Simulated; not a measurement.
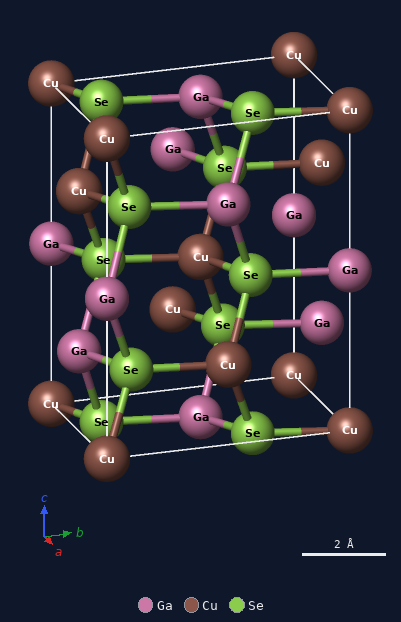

Figure 1. The structure (ball-and-stick view of the reduced cell, seen slightly off an axis).

## Run report: GaCuSe$_{2}$, single-point calculation

GaCuSe$_{2}$ (I-42d, 16 atoms in the cell), computed with DFT PBE, scalar-relativistic, plane waves, PAW, no spin polarisation.

The structure derives from an entry of the Crystallography Open Database.

**Input**
```yaml
crystal:
  lattice:
    - [-2.8001582323, 2.8001582323, 5.5500433676]
    - [2.8001582323, -2.8001582323, 5.5500433676]
    - [5.6003164646, 5.6003164646, -11.1000867352]
  atoms:
    - { symbol: Ga, position: [0.5, 0.5, 0.0] }
    - { symbol: Ga, position: [0.25, 0.75, 0.25] }
    - { symbol: Cu, position: [0.0, 0.0, 0.0] }
    - { symbol: Cu, position: [0.75, 0.25, 0.25] }
    - { symbol: Se, position: [0.375, 0.3681642196, 0.2465821098] }
    - { symbol: Se, position: [0.6318357804, 0.125, 0.5034178902] }
    - { symbol: Se, position: [0.875, 0.8818357804, 0.2534178902] }
    - { symbol: Se, position: [0.1181642196, 0.625, 0.9965821098] }
    - { symbol: Ga, position: [0.5, 0.5, 0.5] }
    - { symbol: Ga, position: [0.25, 0.75, 0.75] }
    - { symbol: Cu, position: [0.0, 0.0, 0.5] }
    - { symbol: Cu, position: [0.75, 0.25, 0.75] }
    - { symbol: Se, position: [0.375, 0.3681642196, 0.7465821098] }
    - { symbol: Se, position: [0.6318357804, 0.125, 0.0034178902] }
    - { symbol: Se, position: [0.875, 0.8818357804, 0.7534178902] }
    - { symbol: Se, position: [0.1181642196, 0.625, 0.4965821098] }
basis:
  ecutwfc: 420
  ecutrho_ratio: 4
kpoints:
  mp_grid: { grid: [6, 6, 6] }
hamiltonian:
  xc: pbe
scf:
  occupations: { method: fermi_dirac, width: 0.02 }
output:
  forces: true
  stress: false
  eigenvalues: true
  core_levels: { shells: { Cu: "2p", Ga: "2p" }, counted_from: conduction_bottom }
```

Command:
```bash
dft run input.yaml --threads 4 --pin off --max-ram 10240MiB --backend cpu --events-out ev --progress --plain --runs-dir out
```

**Output**
```
Engine: dft, x86_64-unknown-linux-gnu
Pseudopotentials: kind: paw
Pseudopotential: Ga, paw, valence charge 13, recommended cutoff 420 eV (normal), Ga.paw
Pseudopotential: Cu, paw, valence charge 19, recommended cutoff 420 eV (normal), Cu.paw
Pseudopotential: Se, paw, valence charge 16, recommended cutoff 420 eV (normal), Se.paw
Functional definition: PBE
  parameter kappa = 0.804
  parameter beta = 0.06672455060314922
  exchange = pbe_x(kappa = kappa, mu = beta*pi^2/3)
  correlation = pbe_c(beta = beta)
Crystal: 16 atoms, lattice volume = 348.138 Å³
Basis set: ecut = 420 eV, 6853 PW (Γ), exchange–correlation on 96×96×192 points (8 copies of the dense FFT grid, shifted against one another)
Bands: 154, of which v1, the nominal top of the filled ones, is band 128 counted from 1 (127 counted from 0)
Symmetry: 8 space group operations
Space group: I-42d (ITA 122), of the structure as read, at distance tolerance 7.0e-5 Å
k-points: 52 of 216 (time reversal used)
Non-local potential: Ga, projectors of the file, l = 0: 2, l = 1: 2, l = 2: 3, l = 3: 1
Non-local potential: Cu, projectors of the file, l = 0: 3, l = 1: 2, l = 2: 3, l = 3: 1
Non-local potential: Se, projectors of the file, l = 0: 2, l = 1: 2, l = 2: 3, l = 3: 1
PAW form: soft (Blöchl's): semilocal exchange-correlation on the pseudo side does not see the compensation charge
PAW one-centre angular grid: Ga, 590 points (default); XC on 64 Gauss nodes
PAW one-centre angular grid: Cu, 590 points (default); XC on 64 Gauss nodes
PAW one-centre angular grid: Se, 590 points (default); XC on 64 Gauss nodes
Initial density: superposition of atomic densities (neutral atoms: chi_scale 0, normalization atom), corrected by the library's trained network
Initial wavefunctions: pseudopotential atomic-orbital guess
Functional: x = pbe(κ = 0.804, μ = 0.2195149727645171), c = pbe(β = 0.06672455060314922)
SCF iter   1: F=—  HF=-85392.945186 eV  |F-HF|=—  |Δ(HF+E_count)|=         —  Δρ=7.20e-4  dr2=2.05e-3  ethr=1.77e-3  ⟨swp⟩=6.0  Hψ=28505  notcnv=0
preconditioner: auto → Resta (q_TF=auto, 2.592 Å⁻¹)  ε∞=4.8  [insulator: Δε(μ)=0.143 eV  Ē_g=12.227 eV  σ=0.020 eV  W_gap=0.95  n_scr=112 (ndim 8)  ℏωp=23.9 eV  f_vac=0.123  D(μ)=0.03/eV (n_scr^D=0)  ε∞_Penn≈4.8]
SCF iter   2: F=—  HF=-85392.946586 eV  |F-HF|=—  |Δ(HF+E_count)|=   1.40e-3  Δρ=4.42e-4  dr2=4.98e-4  ethr=8.02e-7  ⟨swp⟩=3.0  Hψ=17070  notcnv=0  defer=743
SCF iter   3: F=—  HF=-85392.946735 eV  |F-HF|=—  |Δ(HF+E_count)|=   1.48e-4  Δρ=4.80e-4  dr2=5.43e-4  ethr=1.95e-7  ⟨swp⟩=2.0  Hψ=13583  notcnv=0  defer=435
automatic band count: iteration 3 solves 148 bands in place of 154: the levels show a gap, and the empty bands left out lie too high to hold charge; the band table lists the bands solved (type scf.n_extra_bands for more)
SCF iter   4: F=—  HF=-85392.946693 eV  |F-HF|=—  |Δ(HF+E_count)|=   4.17e-5  Δρ=1.00e-4  dr2=2.37e-5  ethr=1.95e-7  ⟨swp⟩=2.0  Hψ=8979  notcnv=0  defer=435
SCF iter   5: F=—  HF=-85392.946721 eV  |F-HF|=—  |Δ(HF+E_count)|=   2.77e-5  Δρ=4.01e-5  dr2=4.32e-6  ethr=9.27e-9  ⟨swp⟩=2.0  Hψ=10671  notcnv=0  defer=435
SCF iter   6: F=—  HF=-85392.946726 eV  |F-HF|=—  |Δ(HF+E_count)|=   5.18e-6  Δρ=1.23e-5  dr2=5.96e-7  ethr=1.69e-9  ⟨swp⟩=2.0  Hψ=9632  notcnv=0  defer=435
SCF iter   7: F=-85392.946727 eV  HF=-85392.946727 eV  |F-HF|=7.86e-8  |Δ(HF+E_count)|=   8.51e-7  Δρ=4.10e-6  dr2=7.55e-8  ethr=3.91e-11  ⟨swp⟩=7.5  Hψ=34642  notcnv=0
SCF 1 converged in 7 iterations: F = -85392.946727 eV  dr2 = 7.55e-8
  greatest PAW one-centre occupation: 1.000 electrons in one spin orbital (limit 2), on the Cu atom at site 11 (counted from 0), in its partial waves of l = 0
```

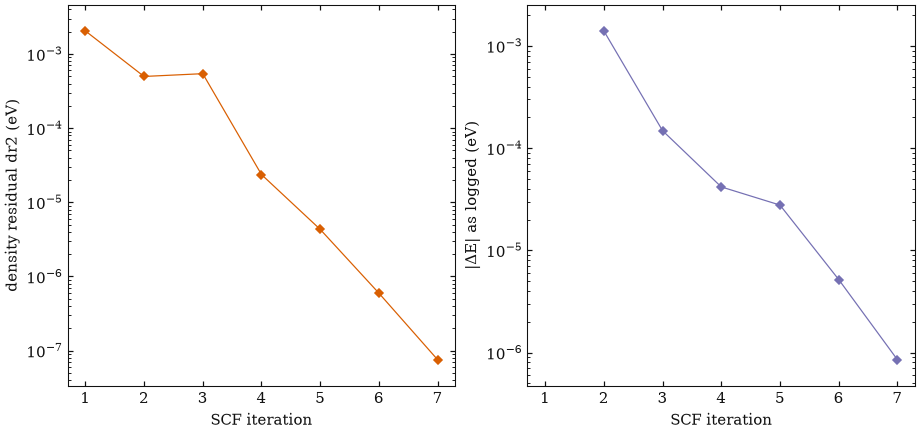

Figure 2. Convergence of the self-consistent field: density residual dr2 and size of the energy change against the SCF iteration. The residual falls almost steadily, with no more than small rises.

```
── core hole 1/2: 2p of Ga 0 ──
── 2p of Ga 0: 1122.597 eV over the cell without the hole, in 18 iterations ──
── core hole 2/2: 2p of Cu 2 ──
── 2p of Cu 2: 937.229 eV over the cell without the hole, in 19 iterations ──
SCF converged after 7 iterations
Free energy (F): -85392.946727 eV
Harris-Foulkes:  -85392.946727 eV  (|F-HF|=7.86e-8)
Internal energy: -85392.946684 eV  (E = F + TS)
E sigma→0 (E₀):  -85392.946705 eV
Entropy (-TS):   -0.000043 eV (-0.003 meV/atom)
Fermi energy:    8.931037 eV
--- Per-component energies (eV) ---
  E_band       = -5238.404732
  E_kinetic    = 2614.632545
  E_local      = -49931.402965  (includes V_loc(G=0)·N_el)
  E_nonlocal   = -1468.406206
  E_hartree    = 23391.792426
  E_xc         = -1464.234243
  E_vxc        = -1474.659749  (∫ρ·V_xc dr)
  E_paw        = -29931.491812  (= ΣΔE_a)
  E_vpaw       = -1762.133389  (= ΣTr[D̂ρ^β])
  E_aug_tail   = -0.004133  (compensation charges beyond the density's cutoff)
  E_ewald      = -28603.832295
  E_smearing   = -0.000043  (= −TS)
  E_closure    = -0.000000  (closes the sum)
  Σ components = -85392.946727   (vs F -85392.946727, Δ=0.00e0)
--- Forces (eV/Å), atoms counted from 1 ---
  atom   1  Ga    -0.00000000    -0.00000000    -0.00020534
  atom   2  Ga    -0.00000000     0.00000000    -0.00020534
  atom   3  Cu    -0.00000000     0.00000000    -0.00007831
  atom   4  Cu    -0.00000000     0.00000000    -0.00007831
  atom   5  Se    -0.00039504     0.00001072     0.00014188
  atom   6  Se    -0.00001072     0.00039504     0.00014188
  atom   7  Se     0.00039504    -0.00001072     0.00014188
  atom   8  Se     0.00001072    -0.00039504     0.00014188
  atom   9  Ga    -0.00000000    -0.00000000    -0.00020534
  atom  10  Ga    -0.00000000     0.00000000    -0.00020534
  atom  11  Cu    -0.00000000     0.00000000    -0.00007831
  atom  12  Cu    -0.00000000    -0.00000000    -0.00007831
  atom  13  Se    -0.00039504     0.00001072     0.00014188
  atom  14  Se    -0.00001072     0.00039504     0.00014188
  atom  15  Se     0.00039504    -0.00001072     0.00014188
  atom  16  Se     0.00001072    -0.00039504     0.00014188
  max |Σ_I F_I| component: 4.33e-7 eV/Å
--- Band table (eV; the first three rows and the last of 52) ---
  k-point 0: bands = ["-102.9487", "-102.9487", "-102.9487", "-102.9487", "-60.3633", "-60.3632", "-60.3632", "-60.3632", "-60.3399", "-60.3399", "-60.3399", "-60.3398", "-60.3398", "-60.3398", "-60.3398", "-60.3398", "-39.2243", "-39.2243", "-39.2243", "-39.2243", "-39.2243", "-39.2242", "-39.2242", "-39.2242", "-39.2224", "-39.2223", "-39.2223", "-39.2223", "-39.2222", "-39.2222", "-39.2221", "-39.2221", "-39.1663", "-39.1662", "-39.1662", "-39.1662", "-39.1662", "-39.1662", "-39.1661", "-39.1661", "-39.1382", "-39.1380", "-39.1380", "-39.1380", "-39.1379", "-39.1379", "-39.1378", "-39.1378", "-39.1256", "-39.1256", "-39.1256", "-39.1256", "-39.1255", "-39.1255", "-39.1255", "-39.1255", "-6.7319", "-6.7319", "-6.7150", "-6.7130", "-6.7130", "-6.6511", "-6.6511", "-6.5686", "-6.5624", "-6.5624", "-6.5541", "-6.5541", "-6.5127", "-6.5075", "-6.5053", "-6.5053", "-6.5043", "-6.4992", "-6.4992", "-6.4931", "-5.7638", "-4.7664", "-4.7664", "-4.4440", "-4.4440", "-4.1818", "-4.1818", "-4.1763", "1.2028", "1.6571", "1.6571", "2.4542", "3.3557", "3.3557", "3.7503", "4.1798", "4.2265", "4.5844", "4.5844", "4.6188", "4.6188", "5.2345", "5.2345", "5.4023", "5.4023", "5.5472", "5.5473", "5.5609", "5.5609", "5.6102", "5.6734", "5.6734", "6.6348", "6.6891", "6.7778", "6.8129", "6.8129", "6.9745", "6.9745", "7.0792", "7.1198", "7.1198", "7.2222", "7.4542", "7.4542", "7.9955", "7.9955", "8.3399", "8.3399", "8.7546", "8.7547", "8.8551", "9.0055", "9.9164", "9.9164", "10.7416", "10.9854", "12.1885", "12.1885", "12.7797", "12.7797", "13.1224", "13.5273", "13.5273", "13.6402", "13.6402", "13.6808", "13.7550", "13.7550", "13.9743", "14.6306", "14.6306"]
  k-point 1: bands = ["-102.9487", "-102.9487", "-102.9487", "-102.9487", "-60.3633", "-60.3632", "-60.3632", "-60.3632", "-60.3399", "-60.3399", "-60.3399", "-60.3398", "-60.3398", "-60.3398", "-60.3398", "-60.3398", "-39.2243", "-39.2243", "-39.2243", "-39.2243", "-39.2243", "-39.2242", "-39.2242", "-39.2242", "-39.2224", "-39.2223", "-39.2223", "-39.2222", "-39.2222", "-39.2222", "-39.2221", "-39.2221", "-39.1663", "-39.1662", "-39.1662", "-39.1662", "-39.1662", "-39.1662", "-39.1661", "-39.1661", "-39.1382", "-39.1380", "-39.1380", "-39.1380", "-39.1379", "-39.1379", "-39.1378", "-39.1378", "-39.1256", "-39.1256", "-39.1256", "-39.1256", "-39.1255", "-39.1255", "-39.1255", "-39.1255", "-6.7330", "-6.7288", "-6.7160", "-6.7152", "-6.7110", "-6.6697", "-6.6309", "-6.5687", "-6.5639", "-6.5607", "-6.5589", "-6.5544", "-6.5123", "-6.5071", "-6.5064", "-6.5045", "-6.5042", "-6.5011", "-6.4974", "-6.4933", "-5.7211", "-4.9623", "-4.6302", "-4.4724", "-4.3522", "-4.2124", "-4.2078", "-4.1750", "1.2362", "1.5460", "1.8128", "2.4388", "3.3151", "3.5621", "3.7137", "4.1587", "4.1741", "4.2182", "4.6486", "4.7760", "4.9476", "5.1945", "5.2365", "5.3514", "5.3737", "5.4530", "5.4632", "5.5516", "5.5565", "5.6411", "5.6750", "5.6754", "6.6613", "6.7106", "6.7944", "6.8132", "6.8176", "6.9191", "6.9835", "6.9857", "7.0826", "7.2318", "7.2522", "7.3553", "7.5388", "7.7709", "7.8378", "8.1965", "8.2339", "8.4117", "8.7365", "8.7514", "9.5825", "10.1779", "10.1976", "10.8653", "11.1952", "12.0690", "12.2568", "12.6963", "12.7531", "13.2338", "13.2929", "13.2934", "13.5573", "13.5574", "13.6633", "13.8883", "13.9392", "14.1860", "14.5704", "14.6964"]
  k-point 2: bands = ["-102.9487", "-102.9487", "-102.9487", "-102.9487", "-60.3633", "-60.3633", "-60.3632", "-60.3632", "-60.3399", "-60.3399", "-60.3398", "-60.3398", "-60.3398", "-60.3398", "-60.3398", "-60.3398", "-39.2243", "-39.2243", "-39.2243", "-39.2243", "-39.2242", "-39.2242", "-39.2242", "-39.2242", "-39.2224", "-39.2223", "-39.2223", "-39.2222", "-39.2222", "-39.2222", "-39.2221", "-39.2221", "-39.1663", "-39.1662", "-39.1662", "-39.1662", "-39.1662", "-39.1662", "-39.1661", "-39.1661", "-39.1382", "-39.1381", "-39.1380", "-39.1380", "-39.1379", "-39.1379", "-39.1378", "-39.1378", "-39.1256", "-39.1256", "-39.1256", "-39.1256", "-39.1256", "-39.1255", "-39.1255", "-39.1255", "-6.7314", "-6.7248", "-6.7207", "-6.7180", "-6.7061", "-6.6855", "-6.6105", "-6.5741", "-6.5663", "-6.5652", "-6.5589", "-6.5555", "-6.5112", "-6.5079", "-6.5062", "-6.5042", "-6.5041", "-6.5030", "-6.4959", "-6.4938", "-5.5997", "-5.1930", "-4.5185", "-4.4365", "-4.2941", "-4.2758", "-4.2563", "-4.1772", "1.3166", "1.4718", "2.0011", "2.3591", "3.4005", "3.5882", "3.8886", "4.0061", "4.1584", "4.3452", "4.4460", "5.0183", "5.0902", "5.1491", "5.1969", "5.2137", "5.2685", "5.2759", "5.4220", "5.4780", "5.5728", "5.6616", "5.6938", "5.7056", "6.7119", "6.7937", "6.8008", "6.8260", "6.8482", "6.8830", "6.9002", "6.9463", "7.0346", "7.3392", "7.3448", "7.3675", "7.3747", "7.5731", "7.6098", "7.7007", "8.1304", "8.4812", "8.4975", "8.6823", "10.1358", "10.4977", "10.6901", "10.9528", "11.8147", "11.9742", "12.3249", "12.5352", "12.7651", "13.0444", "13.0873", "13.3425", "13.3574", "13.5600", "13.6516", "13.9448", "13.9494", "14.3175", "14.3577", "14.6882"]
  k-point 51: bands = ["-102.9487", "-102.9487", "-102.9487", "-102.9487", "-60.3632", "-60.3632", "-60.3632", "-60.3632", "-60.3399", "-60.3399", "-60.3399", "-60.3399", "-60.3398", "-60.3398", "-60.3398", "-60.3398", "-39.2243", "-39.2243", "-39.2243", "-39.2243", "-39.2242", "-39.2242", "-39.2242", "-39.2242", "-39.2223", "-39.2223", "-39.2223", "-39.2223", "-39.2221", "-39.2221", "-39.2221", "-39.2221", "-39.1662", "-39.1662", "-39.1662", "-39.1662", "-39.1662", "-39.1662", "-39.1662", "-39.1662", "-39.1380", "-39.1380", "-39.1380", "-39.1380", "-39.1378", "-39.1378", "-39.1378", "-39.1378", "-39.1256", "-39.1256", "-39.1256", "-39.1256", "-39.1255", "-39.1255", "-39.1255", "-39.1255", "-6.7266", "-6.7266", "-6.7266", "-6.7266", "-6.6559", "-6.6559", "-6.6559", "-6.6559", "-6.5541", "-6.5541", "-6.5541", "-6.5541", "-6.5105", "-6.5105", "-6.5105", "-6.5105", "-6.4964", "-6.4964", "-6.4964", "-6.4964", "-4.8717", "-4.8717", "-4.8717", "-4.8717", "-4.3853", "-4.3853", "-4.3853", "-4.3853", "1.9358", "1.9358", "1.9358", "1.9358", "3.6636", "3.6636", "3.6636", "3.6636", "4.8042", "4.8042", "4.8042", "4.8042", "5.1326", "5.1326", "5.1326", "5.1326", "5.3414", "5.3414", "5.3414", "5.3414", "5.5578", "5.5578", "5.5578", "5.5578", "6.8067", "6.8067", "6.8067", "6.8067", "6.8702", "6.8702", "6.8702", "6.8702", "7.2352", "7.2352", "7.2352", "7.2352", "7.8666", "7.8666", "7.8666", "7.8666", "7.9245", "7.9245", "7.9245", "7.9245", "10.6561", "10.6561", "10.6561", "10.6561", "11.8129", "11.8129", "11.8129", "11.8129", "12.6135", "12.6135", "12.6135", "12.6135", "13.7003", "13.7003", "13.7003", "13.7003", "14.7423", "14.7423", "14.7423", "14.7423"]
--- Core levels from the conduction bottom, as differences alone (as output.core_levels.counted_from types it; a hole's nearest image at 6.8 Å) ---
  the holes have spin, beside a run without
  atom         alike  shell      binding/eV   shift/eV difference/eV images/eV   SCF
  Ga 0             4     2p               –     +0.000      1122.597         –    18
  Cu 2             4     2p               –     +0.000       937.229         –    19
  the dataset of Ga with a 2p hole: scattering error 0.006 eV; free atom: scalar-relativistic, large and small components
  the two lines of Ga's 2p: 2p1/2 +18.051 eV and 2p3/2 -9.026 eV off its levels, 1 : 2 in strength
  the dataset of Cu with a 2p hole: scattering error 0.002 eV; free atom: scalar-relativistic, large and small components
  the two lines of Cu's 2p: 2p1/2 +13.371 eV and 2p3/2 -6.686 eV off its levels, 1 : 2 in strength
```

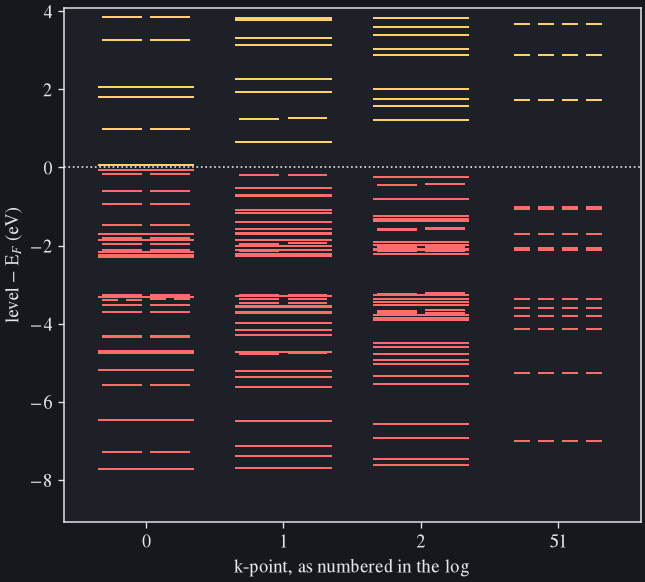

Figure 3. Kohn–Sham levels near the Fermi level (dotted) at the few k-points that the log prints; levels within 0.02 eV of each other stand side by side. Among these points the highest filled and lowest empty levels are 0.15 eV apart, which is the gap on the mesh.

**Key numbers**

- outcome: converged
- space group (tolerance 0.01 Å): I-42d (122)
- electrons treated: 256
- free energy: −85392.9467 eV
- Fermi energy: 8.931 eV
- gap on the k-point mesh: 0.15 eV
- largest force (length of the vector): under 0.001 eV/Å
- hardware: 4 threads of AMD EPYC (Zen 3), 189 GiB of memory available, shared host
- wall time: 38 min (CPU time 2.4 h)
- peak memory: 4.8 GiB
